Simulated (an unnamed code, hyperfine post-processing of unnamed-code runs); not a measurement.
# Fermi-contact shifts in MnSnO3

Aim: the shifts that the unpaired electrons of Mn give to the NMR lines of 119Sn and 17O in MnSnO3 at 330 K.

Program: the unnamed code. Level of theory: DFT, PBEsol+U, plane-wave PAW, default files (PAW set soft_2), collinear spin, scalar-relativistic. Results are calculated unless marked as measured.

### Step 1. The structure

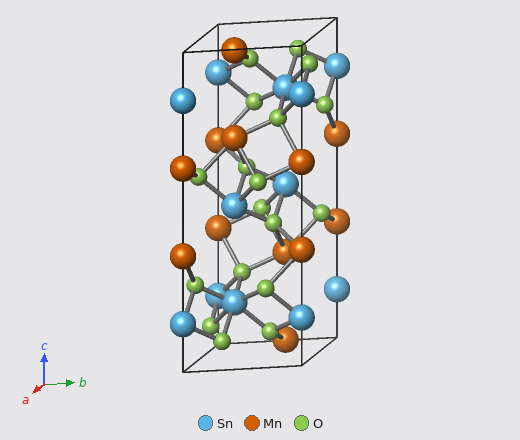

The starting structure, seen slightly off an axis (tin blue, manganese orange, oxygen green). This picture shows the conventional cell, with its axes. Bonds to atoms that aren't drawn are left out. Some periodic images of atoms are drawn too.

Structure file:

```cif
data_structure
_symmetry_space_group_name_H-M 'R-3:H'
_symmetry_Int_Tables_number 148
_cell_length_a 5.3585
_cell_length_b 5.3585
_cell_length_c 14.5047
_cell_angle_alpha 90.000
_cell_angle_beta 90.000
_cell_angle_gamma 120.000
_cell_volume 360.69
loop_
_atom_site_label
_atom_site_type_symbol
_atom_site_symmetry_multiplicity
_atom_site_Wyckoff_symbol
_atom_site_fract_x
_atom_site_fract_y
_atom_site_fract_z
_atom_site_occupancy
Sn1 Sn 6 c 0.00000 0.00000 0.15088 1
Mn1 Mn 6 c 0.33333 0.66667 0.02961 1
O1 O 18 f 0.30786 0.29058 0.24646 1
```

The cell is an entry of the Crystallography Open Database; it need not be the form that is stable at ambient conditions. The atoms were relaxed beforehand at this level of theory at fixed cell, with all moments parallel.

### Step 2. All moments parallel

The hyperfine field is read from the state with all Mn moments parallel, which stands for the saturated paramagnet. A Hubbard U holds the open shell closer to the ion than the plain functional does, which changes how much spin reaches the ligands.

input.yaml

```yaml
crystal:
  lattice:
    - [2.6792745357, 1.5468798744, 4.8348992354]
    - [-2.6792745357, 1.5468798744, 4.8348992354]
    - [0.0, -3.0937597488, 4.8348992354]
  atoms:
    - { symbol: Sn, position: [0.1508818021, 0.1508818021, 0.1508818021] }
    - { symbol: Sn, position: [0.8491181979, 0.8491181979, 0.8491181979] }
    - { symbol: Mn, position: [0.3629396475, 0.3629396475, 0.3629396475], spin: 5.0 }
    - { symbol: Mn, position: [0.6370603525, 0.6370603525, 0.6370603525], spin: 5.0 }
    - { symbol: O, position: [0.5543289801, 0.2291765414, 0.9558870993] }
    - { symbol: O, position: [0.9558870993, 0.5543289801, 0.2291765414] }
    - { symbol: O, position: [0.2291765414, 0.9558870993, 0.5543289801] }
    - { symbol: O, position: [0.4456710199, 0.7708234586, 0.0441129007] }
    - { symbol: O, position: [0.0441129007, 0.4456710199, 0.7708234586] }
    - { symbol: O, position: [0.7708234586, 0.0441129007, 0.4456710199] }
magnetization:
  spin_polarized: true
kpoints:
  mp_grid: { grid: [5, 5, 5] }
scf:
  lower_state_search: "off"
  occupations: { method: fermi_dirac, width: 0.02 }
hamiltonian:
  xc: pbesol
  hubbard: [{ species: Mn, l: d, u_eff: 5 }]
output:
  efg:
    contact_densities: true
    quadrupole_moments_barn: { Mn: 0.33, O: -0.02558 }
  forces: false
  write_density: true
  write_potential: true
  elf: true
  volumetric_format: npy
```

Launch:

```sh
> dft run input.yaml --threads 4 --pin off --max-ram 8192MiB --backend cpu --events-out ev --progress --plain --runs-dir out
```

Numbers of over 12 decimals in the logs are rounded to 6 here.

Log:

```text
[a pick of lines, long numbers rounded; other set-up, energy and force rows are left out]
Functional definition: PBEsol
Crystal: 10 atoms, lattice volume = 120.230 Å³
Basis set: ecut = 420 eV, 2315 PW (Γ)
Symmetry: 6 space group operations
Magnetic group: BNS 148.17 (UNI 1247), of the structure as read, at distance tolerance 4.9e-5 Å
k-points: 23 of 125
Functional: x = pbesol(κ = 0.804, μ = 0.123457), c = pbesol(β = 0.046)
SCF iter   1: F=—  HF=-23005.979480 eV  |F-HF|=—  |Δ(HF+E_count)|=         —  Δρ=7.35e-2 (↑7.35e-2 ↓6.04e-2)  dr2=2.07e1  dr2_m=2.64e-1  M=10.000 μB ∫|m|=10.000 μB  β_m=0.30  ethr=3.10e-3  ⟨swp⟩=6.0  Hψ=10846  notcnv=0
preconditioner: auto → Resta (q_TF=auto, 2.619 Å⁻¹)  ε∞=4.4  [insulator: Δε(μ)=1.804 eV  Ē_g=16.297 eV  σ=0.020 eV  W_gap=1.00  n_scr=34 (ndim 8)  ℏωp=29.9 eV  f_vac=0.000  D(μ)=0.00/eV (n_scr^D=0)  ε∞_Penn≈4.4]
SCF iter   2: F=—  HF=-23001.820787 eV  |F-HF|=—  |Δ(HF+E_count)|=    4.16e0  Δρ=3.60e-2 (↑3.60e-2 ↓2.53e-2)  dr2=4.79e0  dr2_m=8.80e-2  M=10.000 μB ∫|m|=10.000 μB  β_m=0.30  ethr=3.10e-3  ⟨swp⟩=2.8  Hψ=6231  notcnv=0  defer=317
SCF iter   3: F=—  HF=-23000.969286 eV  |F-HF|=—  |Δ(HF+E_count)|=   8.52e-1  Δρ=2.10e-2 (↑2.10e-2 ↓1.79e-2)  dr2=1.97e0  dr2_m=1.93e-2  M=10.000 μB ∫|m|=10.000 μB  β_m=0.54  ethr=3.10e-3  ⟨swp⟩=2.4  Hψ=3525  notcnv=0  defer=320
SCF iter   4: F=—  HF=-23000.436100 eV  |F-HF|=—  |Δ(HF+E_count)|=   5.33e-1  Δρ=5.61e-3 (↑5.38e-3 ↓5.61e-3)  dr2=1.25e-1  dr2_m=9.10e-4  M=10.000 μB ∫|m|=10.004 μB  β_m=0.61  ethr=2.09e-3  ⟨swp⟩=2.9  Hψ=4568  notcnv=0  defer=313
SCF iter   5: F=—  HF=-23000.438400 eV  |F-HF|=—  |Δ(HF+E_count)|=   2.30e-3  Δρ=2.69e-3 (↑2.69e-3 ↓1.92e-3)  dr2=1.82e-2  dr2_m=9.70e-4  M=10.000 μB ∫|m|=10.006 μB  β_m=0.75  ethr=1.33e-4  ⟨swp⟩=3.2  Hψ=5094  notcnv=0  defer=294
SCF iter   6: F=—  HF=-23000.443069 eV  |F-HF|=—  |Δ(HF+E_count)|=   4.67e-3  Δρ=1.12e-3 (↑1.12e-3 ↓8.80e-4)  dr2=3.45e-3  dr2_m=3.04e-5  M=10.000 μB ∫|m|=10.007 μB  β_m=0.72  ethr=1.94e-5  ⟨swp⟩=2.0  Hψ=4375  notcnv=0  defer=294
SCF iter   7: F=—  HF=-23000.443027 eV  |F-HF|=—  |Δ(HF+E_count)|=   4.28e-5  Δρ=3.43e-4 (↑3.43e-4 ↓2.26e-4)  dr2=2.49e-4  dr2_m=3.99e-5  M=10.000 μB ∫|m|=10.007 μB  β_m=0.86  ethr=3.67e-6  ⟨swp⟩=2.0  Hψ=4180  notcnv=0  defer=294
SCF iter   8: F=—  HF=-23000.443254 eV  |F-HF|=—  |Δ(HF+E_count)|=   2.28e-4  Δρ=9.86e-5 (↑9.25e-5 ↓9.86e-5)  dr2=1.58e-5  dr2_m=6.66e-6  M=10.000 μB ∫|m|=10.007 μB  β_m=0.81  ethr=2.65e-7  ⟨swp⟩=2.0  Hψ=4227  notcnv=0  defer=294
SCF iter   9: F=—  HF=-23000.443258 eV  |F-HF|=—  |Δ(HF+E_count)|=   3.53e-6  Δρ=3.77e-5 (↑3.77e-5 ↓3.39e-5)  dr2=2.30e-6  dr2_m=1.00e-6  M=10.000 μB ∫|m|=10.007 μB  β_m=0.91  ethr=1.68e-8  ⟨swp⟩=2.1  Hψ=3764  notcnv=0  defer=294
iter 10 met the thresholds in force, and the SCF goes on: an eigenvalue changes by 0.13 meV, over its tolerance of 0.06 meV (output.eigenvalues, Limitations)
SCF iter  10: F=-23000.443260 eV  HF=-23000.443260 eV  |F-HF|=3.86e-8  |Δ(HF+E_count)|=   2.31e-6  Δρ=6.72e-6 (↑6.72e-6 ↓5.77e-6)  dr2=8.40e-8  dr2_m=2.29e-8  M=10.000 μB ∫|m|=10.007 μB  β_m=0.95  ethr=1.06e-10  ⟨swp⟩=9.1  Hψ=13067  notcnv=0
SCF iter  11: F=-23000.443260 eV  HF=-23000.443260 eV  |F-HF|=1.64e-9  |Δ(HF+E_count)|=   6.04e-8  Δρ=1.57e-6 (↑1.37e-6 ↓1.57e-6)  dr2=1.02e-8  dr2_m=3.35e-10  M=10.000 μB ∫|m|=10.007 μB  ethr=8.94e-11  ⟨swp⟩=1.1  Hψ=7520  notcnv=0
SCF 1 converged in 11 iterations: F = -23000.443260 eV  dr2 = 1.02e-8
SCF converged after 11 iterations
an eigenvalue changed by more than its tolerance at an iteration that met the thresholds in force, so the SCF went on 1 time: the last check found none over its tolerance
Magnetization: 10.0000 μB (52.0000 up, 42.0000 down)
Absolute magnetization: 10.0059 μB (∫|ρ↑−ρ↓|, with the PAW one-centre terms)
Per-site moments (μB) at R_I (Å): [(0.0093764, 0.842418), (0.0093764, 0.842418), (4.190623, 0.874545), (4.190623, 0.874545), (0.035735, 0.842418), (0.035735, 0.842418), (0.035735, 0.842418), (0.035735, 0.842418), (0.035735, 0.842418), (0.035735, 0.842418)]
Free energy (F): -23000.443260 eV
Fermi energy:    10.431178 eV
--- PAW observables at the nuclei: V_zz in 10²¹ V/m², potentials from the cell's mean, atoms counted from 1 ---
  atom   1  Sn V_zz =    +4.160712   η = 0.0000   by run symmetry: allowed
            electrostatic potential = -8173.573197 V   contact ρ = 1234465.319922 e/Å³   contact ρ_s (e/Å³): all electrons +3.770272, valence +3.718206
  atom   2  Sn V_zz =    +4.160712   η = 0.0000   by run symmetry: allowed
            electrostatic potential = -8173.573197 V   contact ρ = 1234465.319922 e/Å³   contact ρ_s (e/Å³): all electrons +3.770272, valence +3.718206
  atom   3  Mn V_zz =    +2.042775   η = 0.0000   by run symmetry: allowed   C_q = +16.3000 MHz
            electrostatic potential = -3031.357531 V   contact ρ = 87574.528709 e/Å³   contact ρ_s (e/Å³): all electrons -4.331979, valence +5.638607
  atom   4  Mn V_zz =    +2.042775   η = 0.0000   by run symmetry: allowed   C_q = +16.3000 MHz
            electrostatic potential = -3031.357531 V   contact ρ = 87574.528709 e/Å³   contact ρ_s (e/Å³): all electrons -4.331979, valence +5.638607
  atom   5  O  V_zz =    -5.940080   η = 0.5904   by run symmetry: allowed   C_q = +3.6741 MHz
            electrostatic potential = -625.902289 V   contact ρ = 2144.135070 e/Å³   contact ρ_s (e/Å³): all electrons +0.771088, valence +0.810356
  atom   6  O  V_zz =    -5.940080   η = 0.5904   by run symmetry: allowed   C_q = +3.6741 MHz
            electrostatic potential = -625.902289 V   contact ρ = 2144.135070 e/Å³   contact ρ_s (e/Å³): all electrons +0.771088, valence +0.810356
  atom   7  O  V_zz =    -5.940080   η = 0.5904   by run symmetry: allowed   C_q = +3.6741 MHz
            electrostatic potential = -625.902289 V   contact ρ = 2144.135070 e/Å³   contact ρ_s (e/Å³): all electrons +0.771088, valence +0.810356
  atom   8  O  V_zz =    -5.940080   η = 0.5904   by run symmetry: allowed   C_q = +3.6741 MHz
            electrostatic potential = -625.902289 V   contact ρ = 2144.135070 e/Å³   contact ρ_s (e/Å³): all electrons +0.771088, valence +0.810356
  atom   9  O  V_zz =    -5.940080   η = 0.5904   by run symmetry: allowed   C_q = +3.6741 MHz
            electrostatic potential = -625.902289 V   contact ρ = 2144.135070 e/Å³   contact ρ_s (e/Å³): all electrons +0.771088, valence +0.810356
  atom  10  O  V_zz =    -5.940080   η = 0.5904   by run symmetry: allowed   C_q = +3.6741 MHz
            electrostatic potential = -625.902289 V   contact ρ = 2144.135070 e/Å³   contact ρ_s (e/Å³): all electrons +0.771088, valence +0.810356
--- Band table (eV; the first three rows and the last of 46) ---
  k-point 0 ↑: bands = ["-69.8688", "-69.8665", "-38.7757", "-38.7750", "-38.7452", "-38.7452", "-38.7293", "-38.7293", "-11.1156", "-11.1156", "-10.8407", "-10.8407", "-10.4988", "-10.4241", "-10.3907", "-10.3907", "-10.3570", "-10.3570", "-9.1285", "-7.4142", "-7.0768", "-7.0768", "-6.3264", "-6.3264", "2.1769", "2.6734", "4.2355", "4.2355", "4.4797", "4.5021", "4.5021", "5.4070", "5.4070", "5.7506", "5.7506", "6.2 [...]
  k-point 1 ↑: bands = ["-69.8687", "-69.8667", "-38.7758", "-38.7752", "-38.7456", "-38.7439", "-38.7303", "-38.7288", "-11.1758", "-11.1356", "-10.8144", "-10.7664", "-10.5009", "-10.4549", "-10.4109", "-10.3820", "-10.3410", "-10.3340", "-8.9742", "-7.4596", "-7.3350", "-7.0846", "-6.3298", "-6.2455", "2.2476", "2.7531", "3.8883", "4.1983", "4.3714", "4.6815", "5.0101", "5.3101", "5.4494", "5.7151", "5.7839", "6.1 [...]
  k-point 2 ↑: bands = ["-69.8683", "-69.8673", "-38.7758", "-38.7755", "-38.7462", "-38.7412", "-38.7325", "-38.7281", "-11.2408", "-11.1617", "-10.7786", "-10.6756", "-10.5111", "-10.4935", "-10.4232", "-10.3634", "-10.3306", "-10.3139", "-8.5509", "-7.9008", "-7.5313", "-7.0698", "-6.3462", "-6.1565", "2.3794", "2.9325", "3.6006", "4.1821", "4.5344", "4.7561", "5.0561", "5.3427", "5.4567", "5.6725", "5.9522", "6.0 [...]
  k-point 22 ↓: bands = ["-64.8568", "-64.8543", "-33.8540", "-33.8511", "-33.8220", "-33.8199", "-33.8023", "-33.8004", "-11.1438", "-11.1058", "-10.7992", "-10.7488", "-10.4874", "-10.4474", "-10.4012", "-10.3727", "-10.3294", "-10.3230", "-8.6127", "-7.5914", "-7.2433", "-7.0752", "-6.1586", "-6.0912", "2.3419", "3.8239", "4.7440", "5.0496", "5.2538", "5.7583", "6.2030", "6.4081", "6.9012", "6.9717", "7.3708", "7. [...]
Occupation matrices written to <dir>
```

The job ended after 11 s (4 threads of Arm Neoverse V1, shared host; peak memory 0.81 GiB; 41 s of CPU time).

The cell holds 10.00 μB on 2 Mn, so S = 2.50. The contact field is B = (2μ₀/3) μB ρ_s, 7.769 T for 1 e/Å³, and A_iso = γB/(2πS) sums over all ions. The valence part leaves out the polarisation of the shells that the files keep in the core (H has none; for Li and Na most or all inner electrons count as valence):

```
site  atom  atoms in cell                                                   links to Mn  field (T)  valence part (T)  A_iso (MHz)
  Sn     1              2  10 Mn through links of 87° (3), 118° (3) and 128 to 136° (6)       29.3              28.9         -187
   O     5              6                              bonded to 2 Mn at 2.12 to 2.33 Å       5.99              6.30        -13.8
```

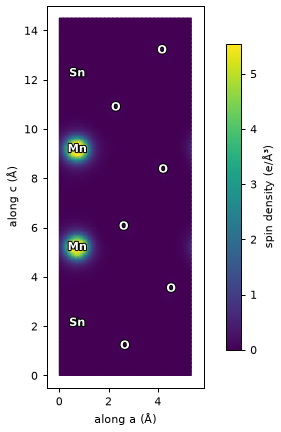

Spin density in the ac plane of the conventional cell at fractional y = 0.333, with atoms of Sn and Mn and O within 0.2 Å of it. The map starts off the cell's origin, so that atoms lie inside it.

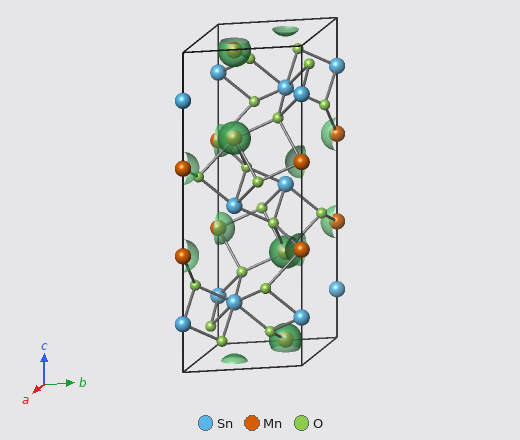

Surface of spin density = 0.61 e/Å³, which holds about 70 % of the integral of its size. Bonds to atoms that aren't drawn are left out.

### Step 3. Spin flips

Above the ordering point the moments are not free: their couplings set the Weiss constant, which scales every shift. Reversing one ion measures these couplings, and shows at once how much of each shift that ion sends.

input.yaml, as its differences from that of step 2:

```diff
@@ -8,4 +8,4 @@
     - { symbol: Sn, position: [0.8491181979, 0.8491181979, 0.8491181979] }
-    - { symbol: Mn, position: [0.3629396475, 0.3629396475, 0.3629396475], spin: 5.0 }
-    - { symbol: Mn, position: [0.6370603525, 0.6370603525, 0.6370603525], spin: 5.0 }
+    - { symbol: Mn, position: [0.3629396475, 0.3629396475, 0.3629396475], spin: -4.2 }
+    - { symbol: Mn, position: [0.6370603525, 0.6370603525, 0.6370603525], spin: 4.2 }
     - { symbol: O, position: [0.5543289801, 0.2291765414, 0.9558870993] }
@@ -31,5 +31 @@
   forces: false
-  write_density: true
-  write_potential: true
-  elf: true
-  volumetric_format: npy
```

Log:

```text
[a pick of lines, long numbers rounded; other set-up, energy and force rows are left out]
[...]
atom   1  Sn V_zz =    +4.174579   η = 0.0000   by run symmetry: allowed
[...]
atom   2  Sn V_zz =    +4.174579   η = 0.0000   by run symmetry: allowed
[...]
atom   3  Mn V_zz =    +2.043992   η = 0.0000   by run symmetry: allowed   C_q = +16.3098 MHz
[...]
atom   4  Mn V_zz =    +2.043988   η = 0.0000   by run symmetry: allowed   C_q = +16.3097 MHz
[...]
atom   5  O  V_zz =    -5.939195   η = 0.5889   by run symmetry: allowed   C_q = +3.6735 MHz
[...]
atom   6  O  V_zz =    -5.939195   η = 0.5889   by run symmetry: allowed   C_q = +3.6735 MHz
[...]
atom   7  O  V_zz =    -5.939195   η = 0.5889   by run symmetry: allowed   C_q = +3.6735 MHz
[...]
atom   8  O  V_zz =    -5.939197   η = 0.5889   by run symmetry: allowed   C_q = +3.6735 MHz
[...]
atom   9  O  V_zz =    -5.939197   η = 0.5889   by run symmetry: allowed   C_q = +3.6735 MHz
[...]
atom  10  O  V_zz =    -5.939197   η = 0.5889   by run symmetry: allowed   C_q = +3.6735 MHz
[...]
Occupation matrices written to <dir>
```

Wall time 15 s (4 threads); peak memory 0.69 GiB; 53 s of CPU time.

The parallel state has -23000.4433 eV at zero smearing. Each flip reverses one ion with all its periodic images. It gives an energy and, by half the change of the contact field, the share of that set of ions in each shift at 330 K (ppm; atoms of one site can get unlike shares):

```
atom reversed  energy (eV)  change (meV)             Sn              O
          Mn3  -23000.4716         -28.3  54100 / 85000  14200 / 14300
```

In mean-field theory Θ = ΔE (S + 1) / (6 S k_B): Θ = -77 K. Couplings between an ion and its own images are missing, but in this cell they lie beyond the nearest magnetic neighbours. Θ = 0 is used for the shifts.

### Step 4. Cost against result

Spin transfer to the ligands hangs on how far the functional delocalises the open shell, so other levels show how much the fields depend on it.

Contact fields (T) with all moments parallel; times on 4 threads of Arm Neoverse V1, shared host. HSE06 ran on a 3×3×3 mesh, against 5×5×5 for the first row.

```
            level  moment (μB)  time    Sn     O
PBEsol +U Mn 5 eV        10.00  11 s  29.3  5.99
PBEsol +U Mn 3 eV        10.00  10 s  34.9  6.85
            HSE06        10.00  34 s  27.1  6.96
```

### Step 5. Shifts at temperature

The shift is δ = B · g μB (S + 1) / (3 k_B (T − Θ)) with g = 2; at 330 K and Θ = 0 K one tesla gives 4749 ppm. The anisotropy is a sum over point dipoles on the Mn ions, scaled alike; on atoms bound to Mn, spin in their own p shell adds an anisotropy that this leaves out.

```
site  nucleus  δ_iso (ppm)  with the calculated Θ  reduced anisotropy (ppm)  asymmetry
  Sn    119Sn       139000                 113000                      1180       0.00
   O      17O        28500                  23100                     -3990       0.54
```

The reduced anisotropy is δ_zz − δ_iso, with zz the principal value farthest from δ_iso. The Weiss constant adds its own doubt: exchange couplings from semilocal functionals with a U can miss even their sign, and a Θ lower by 100 K would lower every shift by 23 %.

119Sn MAS at 9.4 T (150.1 MHz), 40 kHz, 330 K; contact and dipolar shift alone, no orbital or quadrupolar part; lines under 1.5 % of the strongest are left out. NMR lines, with heights relative to the strongest:

```
position (ppm)      label  intensity
      138058.6      Sn -4        2.0
      138325.2      Sn -3         11
      138591.7      Sn -2         64
      138858.2      Sn -1        100
      139124.7  Sn centre         47
      139391.3      Sn +1         13
      139657.8      Sn +2         51
      139924.3      Sn +3         25
      140190.8      Sn +4         14
      140457.4      Sn +5        3.9
```

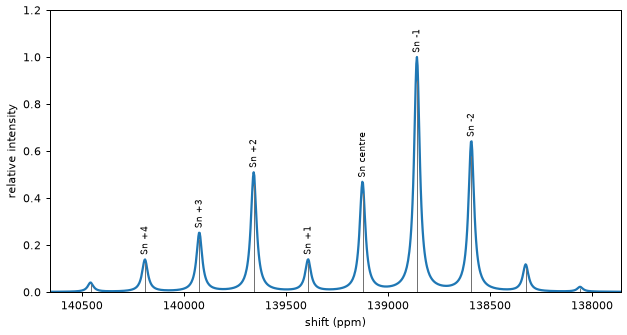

The NMR spectrum, broadened with Lorentzians of width 33 ppm; bars mark the lines.

### Step 6. Outcome

| Quantity | Value |
| --- | --- |
| spin of Mn | 2.50 |
| Weiss constant, mean field (rough, not used) | -77 K |
| 119Sn contact shift at 330 K, Θ = 0 K | 139000 ppm |
| 17O contact shift at 330 K, Θ = 0 K | 28500 ppm |

At 330 K the Mn moments shift 119Sn on Sn by 139000 ppm and 17O on O by 28500 ppm, scaled with a pure Curie law. No measured Weiss constant is at hand, and the one from single flips is too rough to scale with, so the shifts are given for a pure Curie law; each 30 K of Θ would move them by about 9 %. The calculated Θ of -77 K would multiply them by 0.81. Over the levels shown that keep the moment, the field at Sn runs from 27.1 T (HSE06) to 34.9 T (PBEsol +U Mn 3 eV). 2 further runs of this session (trial settings, or flips that did not finish) are not shown. All this holds only well above the ordering temperature and the strongest exchange, neither of which is computed. The orbital (chemical) shift and the pseudocontact shift from g anisotropy are not included. For anions bound to the magnetic ion the point-dipole anisotropy lacks the spin in their own p orbitals, and their lines are broad and relax fast. The dipole sum is for a spherical crystallite; bulk susceptibility, which broadens real lines, and quadrupolar couplings are left out.

[Logs are printed without paths, hosts, clocks, repeated set-up lines and the standing remarks that a program may print on its own settings, such as how far it seeks lower states.]

[Hosts, paths, dates, database ids (printed as entryN), source tags and the programs' standing remarks are cut or masked in the printed files.]
